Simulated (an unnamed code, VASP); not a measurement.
**TeO2: VASP beside the unnamed code**

Aim: how closely do two programs agree when they are given the same cell, functional and k mesh?

Program: the unnamed code. Level of theory: plane waves, with VASP 6.6.1 beside it; band structure at PBE, band structure at r2SCAN and band structure at r2SCAN, spin-orbit coupling. Results are calculated unless marked as measured.

### Step 1. The structure

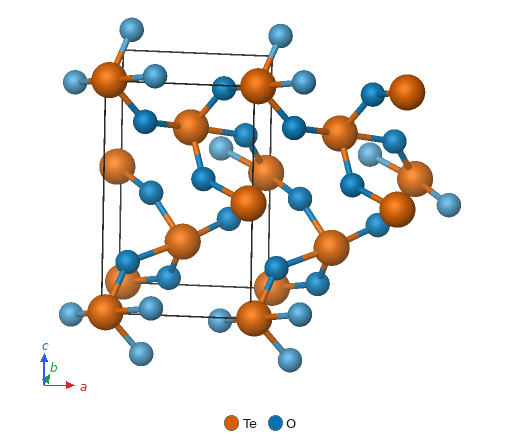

The starting structure, seen slightly off an axis (tellurium orange, oxygen blue). 2×1×1 cells are drawn. Some periodic images of atoms are drawn too.

Coordinates:

```
Te O
1.0
     4.80820    0.00000    0.00000
     0.00000    4.80820    0.00000
     0.00000    0.00000    7.61200
Te O
4 8
Direct
  0.52342 0.47658 0.75000
  0.97658 0.97658 0.50000
  0.47658 0.52342 0.25000
  0.02342 0.02342 0.00000
  0.25477 0.14011 0.81090
  0.35989 0.75477 0.06090
  0.74523 0.85989 0.31090
  0.64011 0.24523 0.56090
  0.75477 0.35989 0.93910
  0.85989 0.74523 0.68910
  0.24523 0.64011 0.43910
  0.14011 0.25477 0.18910
```

### Step 2. VASP: band structure, PBE

Levels along a path test the potential and the projectors away from the mesh points.

Lines of VASP's logs that name or quote its potential files are left out.

Input file INCAR:

```
SYSTEM = TeO2
PREC = Accurate
ENCUT = 460
EDIFF = 1E-06
NELM = 100
ISMEAR = 0
SIGMA = 0.03
LREAL = .FALSE.
ALGO = Normal
GGA = PE
NBANDS = 64
LORBIT = 11
LWAVE = .FALSE.
LCHARG = .FALSE.
KPAR = 8
NCORE = 2
LASPH = .TRUE.
```

Input file POSCAR:

```
TeO2
1.0
    4.8082000000      0.0000000000      0.0000000000
    0.0000000000      4.8082000000      0.0000000000
    0.0000000000      0.0000000000      7.6120000000
Te O
4 8
Direct
    0.5234175013      0.4765824987      0.7500000000
    0.9765824987      0.9765824987      0.5000000000
    0.4765824987      0.5234175013      0.2500000000
    0.0234175013      0.0234175013      0.0000000000
    0.2547656940      0.1401051468      0.8108979313
    0.3598948532      0.7547656940      0.0608979313
    0.7452343060      0.8598948532      0.3108979313
    0.6401051468      0.2452343060      0.5608979313
    0.7547656940      0.3598948532      0.9391020687
    0.8598948532      0.7452343060      0.6891020687
    0.2452343060      0.6401051468      0.4391020687
    0.1401051468      0.2547656940      0.1891020687
```

Input file KPOINTS:

```
Automatic mesh
0
Gamma
4 4 4
0 0 0
```

Input file KPOINTS_OPT:

```
Line mode
8
Line-mode
Reciprocal
  0.00000000   0.00000000   0.00000000 GAMMA
  0.00000000   0.50000000   0.00000000 X

  0.00000000   0.50000000   0.00000000 X
  0.50000000   0.50000000   0.00000000 M

  0.50000000   0.50000000   0.00000000 M
  0.00000000   0.00000000   0.00000000 GAMMA

  0.00000000   0.00000000   0.00000000 GAMMA
  0.00000000   0.00000000   0.50000000 Z

  0.00000000   0.00000000   0.50000000 Z
  0.00000000   0.50000000   0.50000000 R

  0.00000000   0.50000000   0.50000000 R
  0.50000000   0.50000000   0.50000000 A

  0.50000000   0.50000000   0.50000000 A
  0.00000000   0.00000000   0.50000000 Z

  0.00000000   0.50000000   0.00000000 X
  0.00000000   0.50000000   0.50000000 R

  0.50000000   0.50000000   0.00000000 M
  0.50000000   0.50000000   0.50000000 A
```

PAW data sets: Te and O (PBE family, release 64).

Started as:

```sh
> mpirun -np 16 vasp_std
```

Numbers of over 12 decimals in the logs are rounded to 6 here.

The program printed:

```text
[banner, memory and clock lines left out]
running   16 mpi-ranks, on    1 nodes
 distrk:  each k-point on    2 cores,    8 groups
 distr:  one band on    2 cores,    1 groups

 POSCAR found type information on POSCAR TeO
 POSCAR found :  2 types and      12 ions
 LDA part: xc-table for (Slater+PW92), standard interpolation
 POSCAR, INCAR and KPOINTS ok, starting setup
 FFT: planning ... GRIDC
 FFT: planning ... GRID_SOFT
 FFT: planning ... GRID
 WAVECAR not read
 entering main loop
       N       E                     dE             d eps       ncg     rms          rms(c)
DAV:   1     0.368678364850E+03    0.36868E+03   -0.31995E+04  2304   0.929E+02
DAV:   2    -0.511502093534E+02   -0.41983E+03   -0.40077E+03  2896   0.228E+02
DAV:   3    -0.791088517899E+02   -0.27959E+02   -0.27623E+02  2744   0.584E+01
DAV:   4    -0.793828865086E+02   -0.27403E+00   -0.27390E+00  2656   0.647E+00
DAV:   5    -0.793871048479E+02   -0.42183E-02   -0.42183E-02  2608   0.763E-01    0.519E+01
DAV:   6    -0.643974583880E+02    0.14990E+02   -0.40488E+01  2432   0.289E+01    0.233E+01
DAV:   7    -0.643829372357E+02    0.14521E-01   -0.50866E+00  2592   0.742E+00    0.240E+01
DAV:   8    -0.643479027437E+02    0.35034E-01   -0.21230E-01  2576   0.189E+00    0.177E+01
DAV:   9    -0.643360085810E+02    0.11894E-01   -0.13507E-01  2712   0.167E+00    0.199E+00
DAV:  10    -0.643246305533E+02    0.11378E-01   -0.27334E-02  2480   0.702E-01    0.342E+00
DAV:  11    -0.643246419251E+02   -0.11372E-04   -0.34642E-03  2648   0.215E-01    0.140E+00
DAV:  12    -0.643247581396E+02   -0.11621E-03   -0.17576E-04  2616   0.505E-02    0.641E-01
DAV:  13    -0.643245619168E+02    0.19622E-03   -0.36906E-04  2640   0.941E-02    0.186E-01
DAV:  14    -0.643245643530E+02   -0.24362E-05   -0.55944E-05  2560   0.241E-02    0.175E-01
DAV:  15    -0.643245630075E+02    0.13455E-05   -0.89306E-06  2640   0.141E-02    0.134E-01
DAV:  16    -0.643245648913E+02   -0.18838E-05   -0.12790E-06  1576   0.405E-03    0.716E-02
DAV:  17    -0.643245661294E+02   -0.12381E-05   -0.22640E-07  1440   0.215E-03    0.439E-02
DAV:  18    -0.643245671793E+02   -0.10499E-05   -0.33598E-07  1368   0.246E-03    0.139E-02
DAV:  19    -0.643245674781E+02   -0.29876E-06   -0.50191E-08  1344   0.866E-04
   1 F= -.64324567E+02 E0= -.64324567E+02  d E =-.129896E-10
 Start KPOINTS_OPT (optional k-point list driver)
k-point batch [1-18\72]
       N       E                     dE             ncg
DAV:   1     0.494009469689E+04   -0.18813E+05     2304
DAV:   2    -0.218222448829E+04   -0.71223E+04     2896
DAV:   3    -0.265662745175E+04   -0.47440E+03     2792
DAV:   4    -0.266193078620E+04   -0.53033E+01     2664
DAV:   5    -0.266203444535E+04   -0.10366E+00     2784
DAV:   6    -0.266203746945E+04   -0.30241E-02     2704
DAV:   7    -0.266203758352E+04   -0.11408E-03     2776
DAV:   8    -0.266203758802E+04   -0.44997E-05     2280
DAV:   9    -0.266203758822E+04   -0.19904E-06     1656
[...]
k-point batch [55-72\72]
       N       E                     dE             ncg
DAV:   1     0.502496019403E+04   -0.24011E+05     2304
DAV:   2    -0.215729175526E+04   -0.71823E+04     2896
DAV:   3    -0.264575438236E+04   -0.48846E+03     2824
DAV:   4    -0.265134924226E+04   -0.55949E+01     2656
DAV:   5    -0.265145781920E+04   -0.10858E+00     2848
DAV:   6    -0.265146092913E+04   -0.31099E-02     2704
DAV:   7    -0.265146104508E+04   -0.11595E-03     2784
DAV:   8    -0.265146104955E+04   -0.44726E-05     2192
DAV:   9    -0.265146104975E+04   -0.19650E-06     1592
```

Hardware: 16 MPI ranks of Intel Xeon 6975P-C (Granite Rapids), shared host.

OUTCAR, selected parts (step 2):

```text
ion  position               nearest neighbor table
   1  0.523  0.477  0.750-   8 1.90   9 1.90   5 2.12  10 2.12
   2  0.977  0.977  0.500-   7 1.90  10 1.90   8 2.12  11 2.12
   3  0.477  0.523  0.250-   6 1.90  11 1.90   7 2.12  12 2.12
   4  0.023  0.023  0.000-   5 1.90  12 1.90   9 2.12   6 2.12
   5  0.255  0.140  0.811-   4 1.90   1 2.12
   6  0.360  0.755  0.061-   3 1.90   4 2.12
   7  0.745  0.860  0.311-   2 1.90   3 2.12
   8  0.640  0.245  0.561-   1 1.90   2 2.12
   9  0.755  0.360  0.939-   1 1.90   4 2.12
  10  0.860  0.745  0.689-   2 1.90   1 2.12
  11  0.245  0.640  0.439-   3 1.90   2 2.12
  12  0.140  0.255  0.189-   4 1.90   3 2.12

  LATTYP: Found a simple tetragonal cell.
 ALAT       =     4.8082000000
 C/A-ratio  =     1.5831288216

 Subroutine GETGRP returns: Found  8 space group operations
 (whereof  2 operations were pure point group operations)

The static configuration has the point symmetry C_2 .
 The point group associated with its full space group is D_4 .

 Found     18 irreducible k-points:

   k-points           NKPTS =     18   k-points in BZ     NKDIM =     18   number of bands    NBANDS=     64

   dimension x,y,z NGX =    36 NGY =   36 NGZ =   54
   dimension x,y,z NGXF=    72 NGYF=   72 NGZF=  108

   ENCUT  =  460.0 eV  33.81 Ry    5.81 a.u.   8.41  8.41 13.31*2*pi/ulx,y,z

   NELECT =      72.0000    total number of electrons

 k-points in reciprocal lattice and weights: Automatic mesh
   0.00000000  0.00000000  0.00000000       0.016
   0.25000000  0.00000000  0.00000000       0.062
   0.50000000  0.00000000  0.00000000       0.031
   0.25000000  0.25000000  0.00000000       0.062
   0.50000000  0.25000000  0.00000000       0.062
   0.50000000  0.50000000  0.00000000       0.016
   0.00000000  0.00000000  0.25000000       0.031
   0.25000000  0.00000000  0.25000000       0.125
   0.50000000  0.00000000  0.25000000       0.062
[...]
0.50000000  0.25000000  0.50000000       0.062
   0.50000000  0.50000000  0.50000000       0.016

 average (electrostatic) potential at core
       1 -90.2176       2 -90.2176       3 -90.2176       4 -90.2176       5 -69.3934
       6 -69.3934       7 -69.3934       8 -69.3934       9 -69.3934      10 -69.3934
      11 -69.3934      12 -69.3934

 E-fermi :   5.0092

 k-point     1 :       0.0000    0.0000    0.0000
  band No.  band energies     occupation
    ...
     32       3.6448      2.00000
     33       3.9751      2.00000
     34       3.9751      2.00000
     35       4.1965      2.00000
     36       4.6315      2.00000
     37       8.1703      0.00000
     38       9.2205      0.00000
     39       9.2205      0.00000
     40       9.5165      0.00000
     41      10.2598      0.00000
    ...

 k-point     2 :       0.2500    0.0000    0.0000
  band No.  band energies     occupation
    ...
     32       3.7695      2.00000
     33       4.0259      2.00000
     34       4.2212      2.00000
     35       4.3001      2.00000
     36       4.8811      2.00000
     37       8.1818      0.00000
     38       8.8621      0.00000
     39       9.0199      0.00000
     40       9.5154      0.00000
     41      10.3949      0.00000
    ...

 k-point     3 :       0.5000    0.0000    0.0000
  band No.  band energies     occupation
    ...
     32       3.6997      2.00000
     33       4.2112      2.00000
     34       4.2112      2.00000
     35       4.8265      2.00000
     36       4.8265      2.00000
     37       8.3345      0.00000
     38       8.3345      0.00000
     39       9.2548      0.00000
     40       9.2548      0.00000
     41      10.3798      0.00000
    ...

  Total        4.9673144      4.9673144      4.0117024      0.0000000      0.0000000      0.0000000
  in kB       45.2239411     45.2239411     36.5237584      0.0000000      0.0000000      0.0000000
  external PRESSURE =      42.3238802 kB  Pullay stress =       0.0000000 kB

  energy-cutoff  :      460.00
  volume of cell :      175.98
      direct lattice vectors                 reciprocal lattice vectors
     4.808200000  0.000000000  0.000000000     0.207978038  0.000000000  0.000000000
     0.000000000  4.808200000  0.000000000     0.000000000  0.207978038  0.000000000
     0.000000000  0.000000000  7.612000000     0.000000000  0.000000000  0.131371519

 POSITION                                       TOTAL-FORCE (eV/Angst)
 -----------------------------------------------------------------------------------
      2.51670      2.29150      5.70900        -0.318111      0.318111      0.000000
      4.69560      4.69560      3.80600         0.318111      0.318111      0.000000
      2.29150      2.51670      1.90300         0.318111     -0.318111     -0.000000
      0.11260      0.11260      0.00000        -0.318111     -0.318111      0.000000
      1.22496      0.67365      6.17256         0.098139     -0.040749     -0.195456
      1.73045      3.62906      0.46356         0.040749      0.098139     -0.195456
      3.58324      4.13455      2.36656        -0.098139      0.040749     -0.195456
      3.07775      1.17914      4.26956        -0.040749     -0.098139     -0.195456
      3.62906      1.73045      7.14844         0.098139      0.040749      0.195456
      4.13455      3.58324      5.24544         0.040749     -0.098139      0.195456
      1.17914      3.07775      3.34244        -0.098139     -0.040749      0.195456
      0.67365      1.22496      1.43944        -0.040749      0.098139      0.195456
 -----------------------------------------------------------------------------------
    total drift:                                0.000000     -0.000000     -0.000000

  FREE ENERGIE OF THE ION-ELECTRON SYSTEM (eV)
  ---------------------------------------------------
  free  energy   TOTEN  =       -64.3245674781 eV

  energy  without entropy=      -64.3245674780  energy(sigma->0) =      -64.32456748

 total charge
# of ion       s       p       d       tot
------------------------------------------
    1        1.461   1.442   0.250   3.153
    2        1.461   1.442   0.250   3.153
    3        1.461   1.442   0.250   3.153
    4        1.461   1.442   0.250   3.153
    5        1.590   3.460   0.000   5.050
    6        1.590   3.460   0.000   5.050
    7        1.590   3.460   0.000   5.050
    8        1.590   3.460   0.000   5.050
    9        1.590   3.460   0.000   5.050
   10        1.590   3.460   0.000   5.050
   11        1.590   3.460   0.000   5.050
   12        1.590   3.460   0.000   5.050
--------------------------------------------------
tot         18.562  33.448   1.000  53.010

[... 3 further parts left out ...]
```

The run ends at a pressure of 4.23 GPa, with forces up to 0.45 eV/Å.

### Step 3. The unnamed code: band structure, PBE

The unnamed code runs on its default PAW (the set named soft_2) files.

The same cell, functional, mesh and smearing now go to the unnamed code, which takes its cutoff from its data sets.

Input file input.yaml:

```yaml
crystal:
  lattice:
    - [4.8082, 0.0, 0.0]
    - [0.0, 4.8082, 0.0]
    - [0.0, 0.0, 7.612]
  atoms:
    - { symbol: Te, position: [0.5234175013, 0.4765824987, 0.75] }
    - { symbol: Te, position: [0.9765824987, 0.9765824987, 0.5] }
    - { symbol: Te, position: [0.4765824987, 0.5234175013, 0.25] }
    - { symbol: Te, position: [0.0234175013, 0.0234175013, 0.0] }
    - { symbol: O, position: [0.254765694, 0.1401051468, 0.8108979313] }
    - { symbol: O, position: [0.3598948532, 0.754765694, 0.0608979313] }
    - { symbol: O, position: [0.745234306, 0.8598948532, 0.3108979313] }
    - { symbol: O, position: [0.6401051468, 0.245234306, 0.5608979313] }
    - { symbol: O, position: [0.754765694, 0.3598948532, 0.9391020687] }
    - { symbol: O, position: [0.8598948532, 0.745234306, 0.6891020687] }
    - { symbol: O, position: [0.245234306, 0.6401051468, 0.4391020687] }
    - { symbol: O, position: [0.1401051468, 0.254765694, 0.1891020687] }
hamiltonian:
  xc: pbe
  pseudopotentials: { kind: paw }
kpoints:
  mp_grid: { grid: [4, 4, 4] }
  band_path:
    path:
      - [0.0, 0.0, 0.0]
      - [0.0, 0.14286, 0.0]
      - [0.0, 0.28571, 0.0]
      - [0.0, 0.35714, 0.0]
      - [0.0, 0.5, 0.0]
      - [0.07143, 0.5, 0.0]
      - [0.28571, 0.5, 0.0]
      - [0.42857, 0.5, 0.0]
      - [0.42857, 0.42857, 0.0]
      - [0.28571, 0.28571, 0.0]
      - [0.07143, 0.07143, 0.0]
      - [0.0, 0.0, 0.0]
      - [0.0, 0.0, 0.14286]
      - [0.0, 0.0, 0.35714]
      - [0.0, 0.0, 0.5]
      - [0.0, 0.14286, 0.5]
      - [0.0, 0.28571, 0.5]
      - [0.0, 0.5, 0.5]
      - [0.07143, 0.5, 0.5]
      - [0.28571, 0.5, 0.5]
      - [0.42857, 0.5, 0.5]
      - [0.5, 0.5, 0.5]
      - [0.28571, 0.28571, 0.5]
      - [0.14286, 0.14286, 0.5]
      - [0.0, 0.5, 0.0]
      - [0.0, 0.5, 0.14286]
      - [0.0, 0.5, 0.35714]
      - [0.0, 0.5, 0.5]
      - [0.5, 0.5, 0.14286]
      - [0.5, 0.5, 0.28571]
      - [0.5, 0.5, 0.5]
    npoints: 1
scf:
  occupations: { method: gaussian, width: 0.03 }
  n_extra_bands: 12
output:
  forces: true
  stress: true
  eigenvalues: true
```

Started as:

```sh
> dft run input.yaml --threads 4 --pin off --max-ram 9216MiB --backend cpu --events-out ev --progress --plain --runs-dir out
```

The program printed:

```text
scf.n_extra_bands = 12 over 56 filled bands (N_el = 112.0): the run solves 68 bands
Engine: dft, aarch64-unknown-linux-gnu
Pseudopotentials: kind: paw
Pseudopotential: Te, paw, valence charge 16, recommended cutoff 420 eV (normal), Te.paw
Pseudopotential: O, paw, valence charge 6, recommended cutoff 420 eV (normal), O.paw
Functional definition: PBE
  parameter kappa = 0.804
  parameter beta = 0.066725
  exchange = pbe_x(kappa = kappa, mu = beta*pi^2/3)
  correlation = pbe_c(beta = beta)
Crystal: 12 atoms, lattice volume = 175.980 Å³
Basis set: ecut = 420 eV, 3405 PW (Γ), exchange–correlation on 72×72×108 points (8 copies of the dense FFT grid, shifted against one another)
Bands: 68, of which v1, the nominal top of the filled ones, is band 56 counted from 1 (55 counted from 0)
Symmetry: 8 space group operations
Space group: P41212 (ITA 92), of the structure as read, at distance tolerance 5.6e-5 Å
k-points: 18 of 64
Non-local potential: Te, projectors of the file, l = 0: 2, l = 1: 2, l = 2: 2, l = 3: 2
Non-local potential: O, projectors of the file, l = 0: 2, l = 1: 2, l = 2: 1
PAW form: soft (Blöchl's): semilocal exchange-correlation on the pseudo side does not see the compensation charge
PAW one-centre angular grid: Te, 590 points (default); XC on 64 Gauss nodes
PAW one-centre angular grid: O, 110 points (default); XC on 64 Gauss nodes
Initial density: superposition of atomic densities (neutral atoms: chi_scale 0, normalization atom), corrected by the library's trained network
Initial wavefunctions: pseudopotential atomic-orbital guess
Functional: x = pbe(κ = 0.804, μ = 0.219515), c = pbe(β = 0.066725)
SCF iter   1: F=—  HF=-32451.119430 eV  |F-HF|=—  |Δ(HF+E_count)|=         —  Δρ=2.50e-3  dr2=4.83e-3  ethr=1.77e-3  ⟨swp⟩=6.1  Hψ=5064  notcnv=0
preconditioner: auto → Resta (q_TF=auto, 2.530 Å⁻¹)  ε∞=4.6  [insulator: Δε(μ)=3.050 eV  Ē_g=12.522 eV  σ=0.030 eV  W_gap=1.00  n_scr=46 (ndim 8)  ℏωp=23.8 eV  f_vac=0.052  D(μ)=0.00/eV (n_scr^D=0)  ε∞_Penn≈4.6]
SCF iter   2: F=—  HF=-32451.122044 eV  |F-HF|=—  |Δ(HF+E_count)|=   2.61e-3  Δρ=1.28e-3  dr2=1.25e-3  ethr=4.32e-6  ⟨swp⟩=2.4  Hψ=2473  notcnv=0  defer=66
SCF iter   3: F=—  HF=-32451.123594 eV  |F-HF|=—  |Δ(HF+E_count)|=   1.55e-3  Δρ=4.07e-4  dr2=1.84e-4  ethr=1.12e-6  ⟨swp⟩=2.9  Hψ=2079  notcnv=0  defer=66
SCF iter   4: F=—  HF=-32451.123733 eV  |F-HF|=—  |Δ(HF+E_count)|=   1.38e-4  Δρ=1.13e-4  dr2=2.23e-5  ethr=1.64e-7  ⟨swp⟩=2.0  Hψ=1613  notcnv=0  defer=66
SCF iter   5: F=—  HF=-32451.123838 eV  |F-HF|=—  |Δ(HF+E_count)|=   1.06e-4  Δρ=7.69e-5  dr2=7.96e-6  ethr=1.99e-8  ⟨swp⟩=2.0  Hψ=2109  notcnv=0  defer=66
SCF iter   6: F=—  HF=-32451.123841 eV  |F-HF|=—  |Δ(HF+E_count)|=   2.22e-6  Δρ=1.81e-5  dr2=5.15e-7  ethr=7.11e-9  ⟨swp⟩=2.0  Hψ=1615  notcnv=0  defer=66
SCF iter   7: F=-32451.123841 eV  HF=-32451.123841 eV  |F-HF|=6.67e-9  |Δ(HF+E_count)|=   5.32e-7  Δρ=4.83e-6  dr2=3.04e-8  ethr=8.93e-11  ⟨swp⟩=10.2  Hψ=5444  notcnv=0
SCF 1 converged in 7 iterations: F = -32451.123841 eV  dr2 = 3.04e-8
  greatest PAW one-centre occupation: 0.998 electrons in one spin orbital (limit 2), on the Te atom at site 3 (counted from 0), in its partial waves of l = 2
NSCF: frozen V_eff on 31 k-points
SCF converged after 7 iterations
Free energy (F): -32451.123841 eV
Harris-Foulkes:  -32451.123841 eV  (|F-HF|=6.67e-9)
Internal energy: -32451.123841 eV  (E = F + TS)
E sigma→0 (E₀):  -32451.123841 eV
Fermi energy:    9.635464 eV
--- Per-component energies (eV) ---
  E_band       = -1079.474374
  E_kinetic    = 2130.838785
  E_local      = -7608.278856  (includes V_loc(G=0)·N_el)
  E_nonlocal   = -857.040689
  E_hartree    = 4115.774410
  E_xc         = -1087.679831
  E_vxc        = -1170.018573  (∫ρ·V_xc dr)
  E_paw        = -19915.466336  (= ΣΔE_a)
  E_vpaw       = -1806.556810  (= ΣTr[D̂ρ^β])
  E_aug_tail   = 0.018783  (compensation charges beyond the density's cutoff)
  E_ewald      = -9229.290107
  E_smearing   = -0.000000  (= −TS)
  E_closure    = -0.000000  (closes the sum)
  Σ components = -32451.123841   (vs F -32451.123841, Δ=0.00e0)
--- Forces (eV/Å), atoms counted from 1 ---
  atom   1  Te    -0.26433242     0.26433242    -0.00000000
  atom   2  Te     0.26433242     0.26433242    -0.00000000
  atom   3  Te     0.26433242    -0.26433242     0.00000000
  atom   4  Te    -0.26433242    -0.26433242     0.00000000
  atom   5  O      0.05223838    -0.08437524    -0.17393237
  atom   6  O      0.08437524     0.05223838    -0.17393237
  atom   7  O     -0.05223838     0.08437524    -0.17393237
  atom   8  O     -0.08437524    -0.05223838    -0.17393237
  atom   9  O      0.05223838     0.08437524     0.17393237
  atom  10  O      0.08437524    -0.05223838     0.17393237
  atom  11  O     -0.05223838    -0.08437524     0.17393237
  atom  12  O     -0.08437524     0.05223838     0.17393237
  max |Σ_I F_I| component: 1.67e-16 eV/Å
--- Stress (GPa, compression-positive) ---
        5.487319       0.000000       0.000000
        0.000000       5.487319       0.000000
        0.000000       0.000000       4.370250
  P = ⅓ Tr σ = 5.1150 GPa (51.150 kbar)
--- Band table (eV; the first three rows and the last of 18) ---
  k-point 0: bands = [... 52 lower, 7.2130, 7.2130, 7.4390, 7.8598, 11.4279, 12.5003, 12.5003, 12.7806, ... 8 higher]
  k-point 1: bands = [... 52 lower, 7.3580, 7.4752, 7.4832, 7.8915, 11.5975, 12.2551, 12.8649, 12.9447, ... 8 higher]
  k-point 2: bands = [... 52 lower, 7.4429, 7.4429, 7.8131, 7.8131, 12.0808, 12.0808, 12.6680, 12.6680, ... 8 higher]
  k-point 17: bands = [... 52 lower, 7.5151, 7.5151, 7.5151, 7.5151, 12.3046, 12.3046, 12.3046, 12.3046, ... 8 higher]
```

Wall time 11 s (4 threads of Arm Neoverse V1, shared host); peak memory 0.69 GiB; 42 s of CPU time.

Reading the cycles: dr2 is the Hartree energy of the density residual (eV), the measure of convergence; HF is the Harris–Foulkes estimate of the energy, which meets the free energy F at convergence.

(Part 1 of 3 ends here.)

[Lines on the potential files, build, host, timing and source positions are cut from VASP's logs without a mark.]

[Logs are printed without paths, hosts, clocks, repeated set-up lines and the standing remarks that a program may print on its own settings, such as how far it seeks lower states.]

[Hosts, paths, dates, database ids (printed as entryN), source tags and the programs' standing remarks are cut or masked in the printed files.]
